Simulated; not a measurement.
## V_O in Cu2O (Pn-3m), charge +1

Aim: the structure, spin and electronic states of V_O in Cu2O (Pn-3m) with charge +1. The model is a cell of 96 host atoms with 1 O taken out.

Calculated with an electronic-structure code; plane-wave PAW DFT, PBEsol; relaxation and single points of a defect supercell at fixed charge in a uniform background.

## (1) Set-up

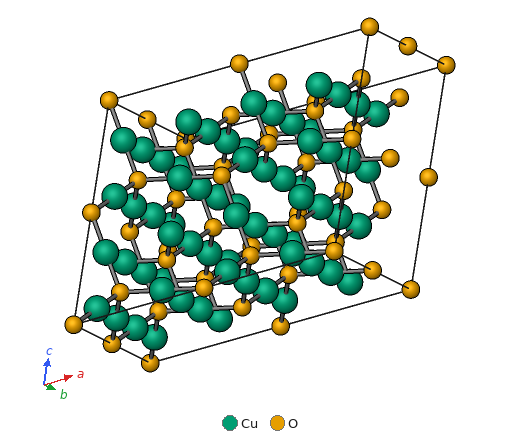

The starting structure, seen slightly off an axis (copper teal, oxygen orange). Bonds to atoms that aren't drawn are left out. Some periodic images of atoms are drawn too.

The cell holds 95 atoms: 64 Cu and 31 O. Cell: a = 11.942 Å, b = 11.942 Å, c = 11.942 Å, α = 60.0°, β = 60.0°, γ = 60.0°. It derives from Cu2O (space group Pn-3m). Nearest the centre at fractional (0.500, 0.500, 0.500): Cu44 at 1.83 Å, Cu75 at 1.83 Å, Cu65 at 1.83 Å, Cu85 at 1.83 Å, Cu40 at 3.50 Å, Cu50 at 3.50 Å, Cu26 at 3.50 Å, Cu55 at 3.50 Å. The cell carries charge +1.

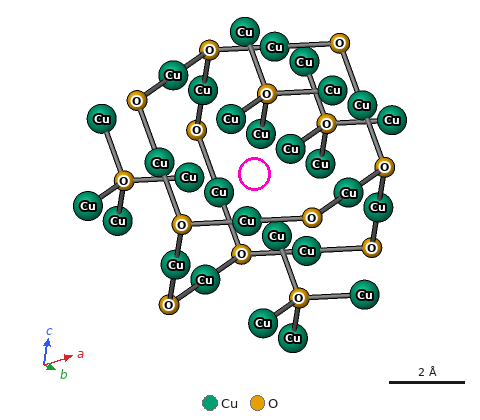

The atoms within 5 Å of the centre. A ring marks the centre wherever it is empty.

Known beforehand: the electronic dielectric constant, 9.75, and the static one, 10.68, computed on the host (DFPT, PBEsol).

The cell's shortest repeat is 11.9 Å.

The total moment is held at 1 μB.

## (2) Relaxing the atoms, PBEsol

Random displacements of about 0.05 Å break the site symmetry at the start, so that the relaxation can reach a distorted minimum if there is one. Forces are taken at one point at (¼, ¼, ¼). The cell holds 1 electron fewer than the neutral one, with a uniform background that keeps it neutral on the whole. The electron count is odd, so at least one spin is unpaired; this run locks the moment at 1 μB.

qp1_M1.relax/input.yaml reads:

```yaml
crystal:
  lattice:
    - [0.0, 4.2221223, 4.2221223]
    - [4.2221223, 0.0, 4.2221223]
    - [4.2221223, 4.2221223, 0.0]
  atoms:
    - { symbol: Cu, position: [0.125, 0.125, 0.125] }
    - { symbol: Cu, position: [0.625, 0.625, 0.625] }
    - { symbol: Cu, position: [0.125, 0.125, 0.625] }
    - { symbol: Cu, position: [0.625, 0.625, 0.125] }
    - { symbol: Cu, position: [0.125, 0.625, 0.125] }
    - { symbol: Cu, position: [0.625, 0.125, 0.625] }
    - { symbol: Cu, position: [0.125, 0.625, 0.625] }
    - { symbol: Cu, position: [0.625, 0.125, 0.125] }
    - { symbol: O, position: [0.0, 0.0, 0.0] }
    - { symbol: O, position: [0.5, 0.5, 0.5] }
    - { symbol: O, position: [0.25, 0.25, 0.25] }
    - { symbol: O, position: [0.75, 0.75, 0.75] }
  supercell: [2, 2, 2]
  defects: [{ vacancy: 92 }]
total_charge: 1
basis:
  ecutwfc: 420
  xc_grid: 2
hamiltonian:
  xc: pbesol
  pseudopotentials: { kind: paw, paw: { folder: soft_1 }, xc_functional: pbe }
kpoints:
  mp_grid: { grid: [1, 1, 1], shift: [0.25, 0.25, 0.25] }
magnetization:
  spin_polarized: true
  initial_magnetization: 1
  spin_locking: { lock_magnetization: hard }
scf:
  occupations: { method: fixed }
  max_iter: 60
output:
  forces: true
  charged_corrections: { epsilon: 9.75, static_epsilon: 10.68 }
relax:
  f_tol: 0.02
  max_steps: 80
  random_displacement: { amplitude: 0.05, seed: 2736 }
checkpoint:
  write: "../qp1_M1.relax.run"
  compress: false
  write_wavefunctions: true
  write_every: 100000
```

Command:

```console
dft run input.yaml --threads 32 --pin off --max-ram 56524MiB --backend cuda --events-out ev --progress --plain --runs-dir out --max-vram 78GiB
```

Numbers of over 12 decimals in the logs are rounded to 6 here.

The program printed:

```text
Engine: dft, aarch64-unknown-linux-gnu
[...]
Pseudopotential: Cu, paw, valence charge 19, recommended cutoff 420 eV (normal), soft_1/Cu.paw
Pseudopotential: O, paw, valence charge 6, recommended cutoff 420 eV (normal), soft_1/O.paw
Functional definition: PBEsol
[...]
Crystal: 95 atoms, lattice volume = 1204.238 Å³
Basis set: ecut = 420 eV, 23505 PW (Γ), exchange–correlation on 160×160×160 points (8 copies of the dense FFT grid, shifted against one another)
Bands: 842, of which v1, the nominal top of the filled ones, is band 701 counted from 1 (700 counted from 0)
[...]
k-points: 1
[...]
Functional: x = pbesol(κ = 0.804, μ = 0.123457), c = pbesol(β = 0.046)
[...]
SCF 1 converged in 15 iterations: F = -439030.635041 eV  dr2 = 7.05e-6
[...]
relax step   1: F+E_penalty+E_count = -439030.63504084 eV  Δ(F+E_penalty+E_count) = +0.000e0 eV  max|allowed force component| = 1.562e0 eV/Å  Δτ_max = 0.0000 Å  (15 SCF iters, dr2 threshold 1.00e-5 eV [...]
[...]
SCF iter   1: F=—  HF=-439032.624003 eV  |F-HF|=—  |Δ(HF+E_count)|=         —  Δρ=5.11e-3 (↑5.04e-3 ↓5.11e-3)  dr2=5.83e-1  dr2_m=6.44e-4  M=1.000 μB ∫|m|=1.121 μB  β_m=0.30  ethr=4.12e-5  ⟨swp⟩=1.5   [...]
[...]
spin=Collinear: Resta preconditioning applied to the charge; magnetization (m = ρ↑ − ρ↓) channel mixes plain (no charge-response kernel on spin).
[...]
SCF 5 converged in 5 iterations: F = -439033.893399 eV  dr2 = 2.35e-8
[...]
SCF 6 converged in 11 iterations: F = -439033.894609 eV  dr2 = 6.95e-9
relax step   6: F+E_penalty+E_count = -439033.89460878 eV  Δ(F+E_penalty+E_count) = -1.210e-3 eV  max|allowed force component| = 1.375e-2 eV/Å  Δτ_max = 0.0137 Å  (11 SCF iters, accepted)
[...]
SCF converged after 11 iterations
[...]
```

Elapsed: 14 s, on 1 × NVIDIA GB200 with 32 threads of Arm Neoverse V2, shared host; peak memory 3.7 GiB.

Step by step:

| step | energy less that of the first step (eV) | largest force component (eV/Å) |
| --- | --- | --- |
| 1 | 0.0000 | 1.5621 |
| 2 | -1.9092 | 1.1443 |
| 3 | -3.2357 | 0.1285 |
| 4 | -3.2584 | 0.0159 |
| 5 | -3.2584 | 0.0159 |
| 6 | -3.2596 | 0.0138 |

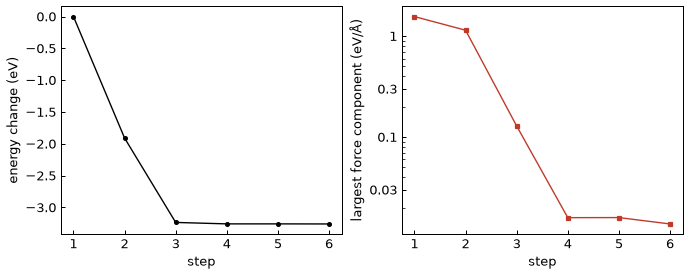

Energy and largest force along the relaxation.

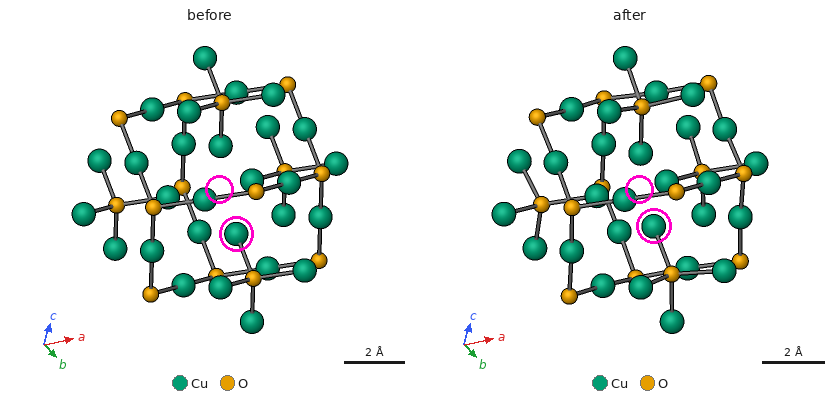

Before and after: the atoms that start within 5 Å of the centre. Cu75, which moves most, is ringed if it is among them. A ring with no atom in it marks the empty centre.

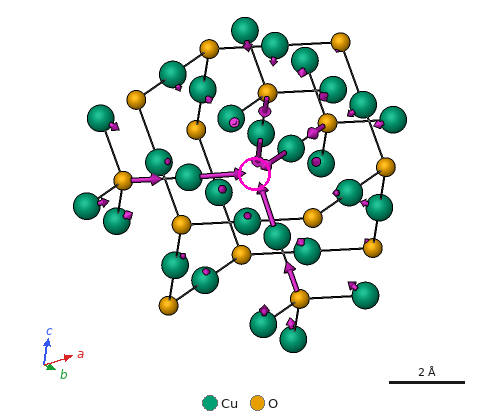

Displacements in the relaxation from the typed sites near the centre, exaggerated, the mean shift taken out; the longest in the cell stands for 0.34 Å. A ring marks the centre wherever it is empty.

The atoms that moved most (Å, from the sites as typed, ahead of the random displacement, the mean shift of all atoms taken out):

| atom | dx | dy | dz | length |
| --- | --- | --- | --- | --- |
| Cu75 | 0.207 | 0.204 | -0.184 | 0.344 |
| Cu65 | 0.201 | -0.187 | 0.205 | 0.343 |
| Cu44 | -0.186 | 0.204 | 0.201 | 0.341 |
| Cu85 | -0.184 | -0.184 | -0.189 | 0.322 |
| O83 | 0.139 | 0.139 | -0.137 | 0.239 |
| O71 | 0.136 | -0.139 | 0.138 | 0.238 |
| O47 | -0.137 | 0.136 | 0.137 | 0.237 |
| O94 | -0.127 | -0.125 | -0.126 | 0.218 |

The largest force component ends at 0.0138 eV/Å, within the tolerance of 0.02 eV/Å. The energy fell by 3.26 eV, counted from the randomly displaced start.

Neighbours of the ideal centre at the end:

| atom | distance (Å) |
| --- | --- |
| Cu75 | 1.484 |
| Cu65 | 1.485 |
| Cu44 | 1.489 |
| Cu85 | 1.505 |
| O83 | 3.416 |
| O71 | 3.417 |
| O47 | 3.422 |
| Cu79 | 3.428 |
| Cu67 | 3.432 |
| Cu78 | 3.433 |
| Cu64 | 3.434 |
| O94 | 3.437 |
| Cu42 | 3.438 |
| Cu40 | 3.439 |
| Cu55 | 3.448 |
| Cu50 | 3.451 |

## (3) Single point

The relaxed structure is kept and the sampling changed to a 2×2×2 shifted mesh. This run also reports how far each state near the gap is spread, and the spin density at the nuclei.

The sampling is now a 2×2×2 shifted mesh.

qp1_M1.point/input.yaml reads:

```yaml
crystal:
  checkpoint: "../qp1_M1.relax.run"
  host: checkpoint
total_charge: 1
basis:
  ecutwfc: 420
  xc_grid: 2
hamiltonian:
  xc: pbesol
  pseudopotentials: { kind: paw, paw: { folder: soft_1 }, xc_functional: pbe }
kpoints:
  mp_grid: { grid: [2, 2, 2], shift: [0.5, 0.5, 0.5] }
magnetization:
  spin_polarized: true
  initial_magnetization: 1
  spin_locking: { lock_magnetization: hard }
scf:
  occupations: { method: fermi_dirac, width: 0.01 }
  max_iter: 60
output:
  forces: true
  eigenvalues: true
  charged_corrections:
    epsilon: 9.75
    static_epsilon: 10.68
    defect_position: [0.5, 0.5, 0.5]
  eigenstates: { localisation: true }
  populations: true
  efg: {}
  band_densities: [{ bands: [v1, v1] }, { bands: [c1, c1] }]
  write_density: true
  write_potential: true
  volumetric_format: npy
checkpoint:
  read: "../qp1_M1.relax.run"
  write: "../qp1_M1.point.run"
  compress: false
  write_wavefunctions: false
  write_every: 100000
```

The program printed:

```text
crystal.checkpoint: the structure is that of <dir>, a `relax` run, at its step 6: its result, under pbesol at a charge of 1 e; 95 atoms read, 0 with a starting moment; crystal.structure_sha256 for thi [...]
[...]
Crystal: 95 atoms, lattice volume = 1204.238 Å³
Basis set: ecut = 420 eV, 23505 PW (Γ), exchange–correlation on 160×160×160 points (8 copies of the dense FFT grid, shifted against one another)
Bands: 842, of which v1, the nominal top of the filled ones, is band 701 counted from 1 (700 counted from 0)
[...]
SCF iter   2: F=—  HF=-439034.128140 eV  |F-HF|=—  |Δ(HF+E_count)|=   5.94e-3  Δρ=5.25e-4 (↑5.25e-4 ↓4.77e-4)  dr2=2.12e-3  dr2_m=2.07e-3  M=1.000 μB ∫|m|=1.089 μB  β_m=0.38  ethr=1.33e-6  ⟨swp⟩=2.2   [...]
[...]
SCF iter   4: F=—  HF=-439034.128281 eV  |F-HF|=—  |Δ(HF+E_count)|=   7.43e-3  Δρ=1.92e-4 (↑1.92e-4 ↓1.03e-4)  dr2=5.10e-4  dr2_m=5.23e-5  M=1.000 μB ∫|m|=1.089 μB  β_m=0.55  ethr=1.51e-7  ⟨swp⟩=2.0   [...]
[...]
SCF 1 converged in 14 iterations: F = -439034.129383 eV  dr2 = 5.68e-8
[...]
SCF converged after 14 iterations
[...]
--- Löwdin populations: 95 sites ---
[...]
spilling = 0.004559 (of n_electrons = 1401.000000)
--- Band densities, each state counted as filled ---
[...]
```

Wall time 15 s (1 × NVIDIA GB200 with 32 threads); peak memory 5.1 GiB.

Under PBEsol at a 2×2×2 shifted mesh the largest force component on this structure is 0.03 eV/Å.

States next to the filling edge at the first k-point, on the run's own zero (eigenstates.tsv). The participation number counts the atoms that a state is spread over, of 95; bands count from 0.

| spin | band | energy (eV) | occupation | participation | largest share on | share |
| --- | --- | --- | --- | --- | --- | --- |
| down | 694 | 10.484 | 1.00 | 47.2 | Cu28 | 0.03 |
| down | 695 | 10.499 | 1.00 | 50.7 | Cu37 | 0.06 |
| down | 696 | 10.499 | 1.00 | 50.6 | Cu61 | 0.06 |
| down | 697 | 10.583 | 1.00 | 65.0 | Cu86 | 0.04 |
| down | 698 | 10.611 | 1.00 | 70.9 | Cu7 | 0.03 |
| down | 699 | 10.611 | 1.00 | 71.1 | Cu6 | 0.03 |
| down | 700 | 10.832 | 0.00 | 64.9 | Cu2 | 0.03 |
| down | 701 | 11.619 | 0.00 | 83.6 | Cu1 | 0.02 |
| down | 702 | 12.179 | 0.00 | 64.1 | Cu85 | 0.05 |
| down | 703 | 12.204 | 0.00 | 36.5 | Cu44 | 0.08 |
| down | 704 | 12.205 | 0.00 | 36.6 | Cu65 | 0.08 |
| up | 695 | 10.476 | 1.00 | 54.2 | Cu37 | 0.05 |
| up | 696 | 10.476 | 1.00 | 54.0 | Cu61 | 0.05 |
| up | 697 | 10.556 | 1.00 | 66.1 | Cu86 | 0.04 |
| up | 698 | 10.597 | 1.00 | 71.1 | Cu7 | 0.03 |
| up | 699 | 10.597 | 1.00 | 71.2 | Cu6 | 0.03 |
| up | 700 | 10.804 | 1.00 | 65.6 | Cu2 | 0.03 |
| up | 701 | 11.601 | 0.00 | 83.7 | Cu1 | 0.02 |
| up | 702 | 12.165 | 0.00 | 65.3 | Cu85 | 0.05 |
| up | 703 | 12.197 | 0.00 | 36.3 | Cu44 | 0.08 |
| up | 704 | 12.198 | 0.00 | 36.4 | Cu65 | 0.08 |
| up | 705 | 12.479 | 0.00 | 81.9 | Cu42 | 0.02 |

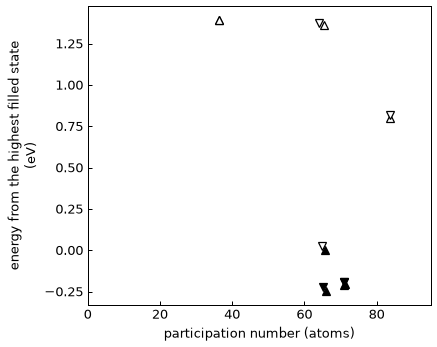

States next to the filling edge at the first k-point: energy against spread. Filled marks are occupied, open marks empty; triangles up and down are the spins.

The atoms' spheres hold 0.97 of the 1 μB, none over 0.03 μB.

Isotropic hyperfine couplings from the contact spin densities (Fermi contact term with core polarisation, no dipolar part), the largest:

| atom | isotope | distance from the centre (Å) | contact spin density (e/Å³) | A (MHz) |
| --- | --- | --- | --- | --- |
| Cu2 | 63Cu | 5.49 | 0.357 | 62.7 |
| Cu61 | 63Cu | 4.51 | 0.213 | 37.5 |
| Cu37 | 63Cu | 4.51 | 0.213 | 37.5 |
| Cu73 | 63Cu | 4.51 | 0.213 | 37.4 |
| Cu38 | 63Cu | 5.46 | 0.205 | 36.1 |
| Cu62 | 63Cu | 5.46 | 0.205 | 36.0 |
| Cu74 | 63Cu | 5.46 | 0.204 | 35.9 |
| Cu13 | 63Cu | 6.23 | 0.203 | 35.6 |
| Cu49 | 63Cu | 6.23 | 0.202 | 35.6 |
| Cu25 | 63Cu | 6.23 | 0.202 | 35.6 |

From the caveats of place-levels on the PBEsol run of this state at a 2×2×2 shifted mesh, each cut to its opening words:

- charge +1 (1 μB): it parts from the run at its places by a charge that spreads by about 4.1 Å along one vector (1.7 Å or more is wide), by its potential at epsilon 9.75, taken [...]
- charge +1 (1 μB): a band-filling correction moves a carrier to the host's band edge, which changes its energy by -0.281 eV
- charge +1 (1 μB): its alignment with the host at atomic sites is doubtful: the mean over the far sites moves by +0.0663 eV from their farther parts to their nearer, more than [...]
- charge +1 (1 μB): its moments are held at its close (magnetization.spin_locking), by a field of 0.041 eV a Bohr magneton, and its energy and levels are of the state that this [...]

## (4) Outcome

| Property | Result |
| --- | --- |
| charge | +1 |
| total moment | 1.00 μB, locked in the input |
| energy gained in the first finished relaxation of this state as set up | 3.26 eV, from the randomly displaced start |
| largest displacement from the ideal sites | 0.34 Å |
| atoms nearest to the centre | Cu 1.48, Cu 1.49, Cu 1.49, Cu 1.51, O 3.42, O 3.42, O 3.42, Cu 3.43, Cu 3.43, Cu 3.43, Cu 3.43, O 3.44, Cu 3.44, Cu 3.44 Å |
| states at the filling edge | highest filled above lowest empty |

In words: At charge +1 the cell relaxes by 3.26 eV from its start (a figure that depends in part on that start) in its first finished relaxation; after the last one (PBEsol) atoms stand up to 0.34 Å from the ideal sites. place-levels (PBEsol) holds charge +1 at 1 μB, and puts (+2/+1) at 0.00 eV (with band filling) and (+1/0) at 0.00 eV (with band filling) above the valence top, with a gap of 0.56 eV. The energy fell by 3.260 eV from the randomly displaced start; against the sites as typed, Cu75 ends farthest off, by 0.34 Å, once the mean shift is taken out. Against a neutral run at the same places, place-levels reads the difference in charge as wide (4.11 Å where it is widest against the cell, wide from 1.69 Å); the carrier so read can be that of either run. Under PBEsol at a 2×2×2 shifted mesh, the highest filled level lies above the lowest empty one, over k-points or spin channels, under a smearing of 0.01 eV. Under PBEsol at a 2×2×2 shifted mesh, the place-levels run that reads this state adds a band-filling term of -0.28 eV, which it does where it finds carriers beyond a band edge of the host. Under PBEsol the spin or a carrier reads as spread out; as far as it is, those hyperfine couplings shrink as the cell grows and aren't those of a centre alone. Keep in mind: PBEsol makes the gap too small and tends to spread out bound carriers.

[Logs are printed without paths, hosts, clocks, repeated set-up lines and the standing remarks that a program may print on its own settings, such as how far it seeks lower states.]

[Hosts, paths, dates, database ids (printed as entryN), source tags and the programs' standing remarks are cut or masked in the printed files.]

[A defect's name tells the site on which it was built; relaxed atoms can leave that site.]

[For some hosts the program warned that the k-mesh of the response run may be too coarse for force constants and the static dielectric constant; such warnings are not shown here.]
